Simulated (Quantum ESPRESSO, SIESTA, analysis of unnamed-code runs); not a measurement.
# Where Al_i (4-fold void) puts its levels in AlN (F-43m) (SIESTA)

Question: at which Fermi levels does Al_i (4-fold void) in AlN (F-43m) change its charge? Model: a cell of 54 host atoms with 1 Al put in.

Main program and level: SIESTA 5.4.2; SIESTA numerical-orbital DFT, PBEsol, DZP basis, PseudoDojo 0.4.1 potentials converted to PSML; charged supercells in a uniform background, point-charge correction with alignment at far sites.

The structure was built from a prototype and need not be the compound's stable phase.

## Step 1: Starting point

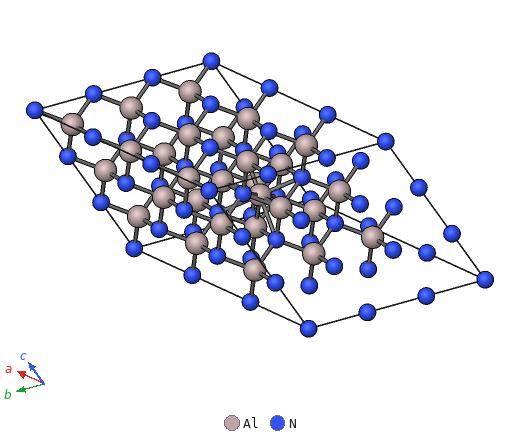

Start, viewed from a free direction; aluminium light grey, nitrogen blue. Bonds to atoms that aren't drawn are left out. Some periodic images of atoms are drawn too.

The cell holds 55 atoms: 28 Al and 27 N. Its edges and angles: a = 9.317 Å, b = 9.317 Å, c = 9.317 Å, α = 60.0°, β = 60.0°, γ = 60.0°. It derives from AlN (space group F-43m). Nearest the centre at fractional (0.250, 0.917, 0.250): Al55 at 0.00 Å, Al3 at 1.90 Å, Al19 at 1.90 Å, Al33 at 1.90 Å, Al21 at 1.90 Å, N20 at 2.20 Å, N4 at 2.20 Å, N2 at 2.20 Å.

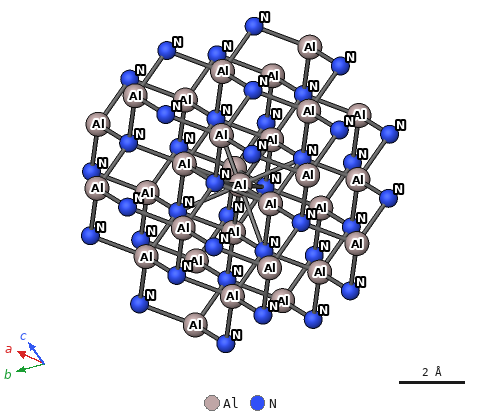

The atoms within 5 Å of the centre.

Structure file:

```xyz
55
Lattice="0.0001 6.5881 6.5881 6.5881 0.0001 6.5881 6.5881 6.5881 0.0001" Properties=species:S:1:pos:R:3 pbc="T T T"
Al    0.0000    0.0000    0.0000
N     1.0980    1.0980    1.0980
Al    2.1960    2.1960    0.0000
N     3.2941    3.2941    1.0980
Al    4.3921    4.3921    0.0000
N     5.4901    5.4901    1.0981
Al    2.1960    0.0000    2.1960
N     3.2941    1.0980    3.2941
Al    4.3921    2.1961    2.1961
N     5.4901    3.2941    3.2941
Al    6.5881    4.3921    2.1961
N     7.6861    5.4901    3.2941
Al    4.3921    0.0000    4.3921
N     5.4901    1.0981    5.4901
Al    6.5881    2.1961    4.3921
N     7.6861    3.2941    5.4901
Al    8.7841    4.3921    4.3921
N     9.8822    5.4901    5.4901
Al    0.0000    2.1960    2.1960
N     1.0980    3.2941    3.2941
Al    2.1961    4.3921    2.1961
N     3.2941    5.4901    3.2941
Al    4.3921    6.5881    2.1961
N     5.4901    7.6861    3.2941
Al    2.1961    2.1961    4.3921
N     3.2941    3.2941    5.4901
Al    4.3921    4.3921    4.3921
N     5.4901    5.4901    5.4901
Al    6.5881    6.5881    4.3921
N     7.6861    7.6861    5.4901
Al    4.3921    2.1961    6.5881
N     5.4901    3.2941    7.6861
Al    6.5881    4.3921    6.5881
N     7.6861    5.4901    7.6861
Al    8.7842    6.5881    6.5881
N     9.8822    7.6862    7.6862
Al    0.0000    4.3921    4.3921
N     1.0981    5.4901    5.4901
Al    2.1961    6.5881    4.3921
N     3.2941    7.6861    5.4901
Al    4.3921    8.7841    4.3921
N     5.4901    9.8822    5.4901
Al    2.1961    4.3921    6.5881
N     3.2941    5.4901    7.6861
Al    4.3921    6.5881    6.5881
N     5.4901    7.6861    7.6861
Al    6.5881    8.7842    6.5881
N     7.6862    9.8822    7.6862
Al    4.3921    4.3921    8.7841
N     5.4901    5.4901    9.8822
Al    6.5881    6.5881    8.7842
N     7.6862    7.6862    9.8822
Al    8.7842    8.7842    8.7842
N     9.8822    9.8822    9.8822
Al    7.6861    3.2941    7.6861
```

Screening for the image-charge correction: ε∞ = 4.61, ε0 = 8.37, from a response run on this crystal (DFPT, PBEsol, Quantum ESPRESSO) at that run's own cell.

The cell's shortest repeat is 9.3 Å.

The primitive cell was relaxed at this level beforehand, to 21.18 Å³.

The defect-free supercell was relaxed beforehand, from displaced atoms: they ended at most 0.01 Å from the sites they started about, so the symmetric structure holds.

## Step 2: Band edges

Levels are counted from the valence top, which comes from the unit cell, dense mesh; the energy of the host comes from the defect-free supercell at the defects' own k-points, so that the host's part of the sampling error cancels.

File host.fdf:

```
SystemName                      AlN
SystemLabel                     host
NumberOfSpecies                 2
NumberOfAtoms                   2
%block ChemicalSpeciesLabel
  1   13 Al
  2    7 N
%endblock ChemicalSpeciesLabel
LatticeConstant                 1.0 Ang
%block LatticeVectors
     0.000017000     2.196033000     2.196033000
     2.196033000     0.000017000     2.196033000
     2.196033000     2.196033000     0.000017000
%endblock LatticeVectors
AtomicCoordinatesFormat         Fractional
%block AtomicCoordinatesAndAtomicSpecies
     0.000000228     0.000000228     0.000000228  1
     0.250000057     0.250000057     0.250000057  2
%endblock AtomicCoordinatesAndAtomicSpecies
%block kgrid.MonkhorstPack
   12   0   0  0.00
    0  12   0  0.00
    0   0  12  0.00
%endblock kgrid.MonkhorstPack
XC.Functional                   GGA
XC.Authors                      PBEsol
PAO.BasisSize                   DZP
PAO.EnergyShift                 0.005 Ry
Mesh.Cutoff                     300 Ry
OccupationFunction              FD
ElectronicTemperature           0.01 eV
MaxSCFIterations                150
SCF.MustConverge                true
SCF.Mixer.Method                Pulay
SCF.Mixer.Weight                0.2
SCF.Mixer.History               10
SCF.DM.Tolerance                1.0e-4
SCF.H.Tolerance                 1.0e-3 eV
WriteForces                     true
Charge.Mulliken                 end
```

Launch:

```console
> OMP_NUM_THREADS=1 siesta host.fdf > host.out
```

What it wrote:

```text
Version         : 5.4.2

                           ***********************
                           *  WELCOME TO SIESTA  *
                           ***********************

[...]
reinit: Reading from file host.fdf

reinit: -----------------------------------------------------------------------
reinit: System Name: AlN
reinit: -----------------------------------------------------------------------
reinit: System Label: host
reinit: -----------------------------------------------------------------------

initatom: Reading input for the pseudopotentials and atomic orbitals ----------
Species number:   1 Atomic number:   13 Label: Al
Species number:   2 Atomic number:    7 Label: N

[... pseudopotential checks and orbital generation ...]

prinput: Basis input

PAO.BasisType split

%block ChemicalSpeciesLabel
    1   13 Al                      # Species index, atomic number, species label
    2    7 N                       # Species index, atomic number, species label
%endblock ChemicalSpeciesLabel

%block PAO.Basis                 # Define Basis set
# WARNING: This information might be incomplete!
[...]
(Free)E + p*V (eV/cell)     -346.9186
Target enthalpy (eV/cell)     -346.9193
[...]
siesta: Final energy (eV):
siesta:  Band Struct. =    -107.376811
siesta:       Kinetic =     220.027320
siesta:       Hartree =      75.994007
siesta:         Exch. =    -103.045564
siesta:         Corr. =     -11.042645
siesta:   Exch.-corr. =    -114.088209
siesta:  Ion-electron =    -354.811214
siesta:       Ion-ion =    -174.041248
siesta:         Total =    -346.919344
siesta:         Fermi =      -6.735840
[...]
siesta: Stress tensor (static) (eV/Ang**3):
siesta:    -0.000035   -0.000005   -0.000005
siesta:    -0.000005   -0.000035   -0.000005
siesta:    -0.000005   -0.000005   -0.000035
[...]
siesta: Cell volume =         21.180760 Ang**3
[...]
siesta: Pressure (static):
siesta:                Solid            Molecule  Units
siesta:           0.00000039          0.00000039  Ry/Bohr**3
siesta:           0.00003537          0.00003569  eV/Ang**3
siesta:           0.05666250          0.05718485  kBar
[...]
mulliken: Qtot =        8.000

Mulliken Atomic Populations:
Atom #   charge [q] valence [e]  Species
     1     0.196897    2.803103  Al
     2    -0.196897    5.196897  N
 Total    -0.000000

Job completed
```

The job ended after 65 s (1 MPI rank of Intel Xeon Platinum 8259CL at 2.50GHz (Skylake/Cascade Lake), shared host; peak memory 0.22 GiB).

The gap at this level is 3.14 eV.

Test of the sampling: at one point at (¼, ¼, ¼) the host's energy lies 54 meV an atom above its value on the primitive cell's dense mesh, too far, so all defect runs take a 2×2×2 mesh.

[end of part 1 of 3]

[Logs are printed without paths, hosts, clocks, repeated set-up lines and the standing remarks that a program may print on its own settings, such as how far it seeks lower states.]

[Hosts, paths, dates, database ids (printed as entryN), source tags and the programs' standing remarks are cut or masked in the printed files.]

[For some hosts the program warned that the k-mesh of the response run may be too coarse for force constants and the static dielectric constant; such warnings are not shown here.]

[Charge tables in the logs are Mulliken or Hirshfeld populations, whose sizes and signs can differ; where basis functions stand at a vacancy, SIESTA counts their charge against the missing atom's valence.]

[In relaxation paths of CP2K, step 0 can be the structure after the first move, since the trajectory file begins there, and the last row can be the final structure solved once more.]

[This study's Quantum ESPRESSO runs used version 7.5.]
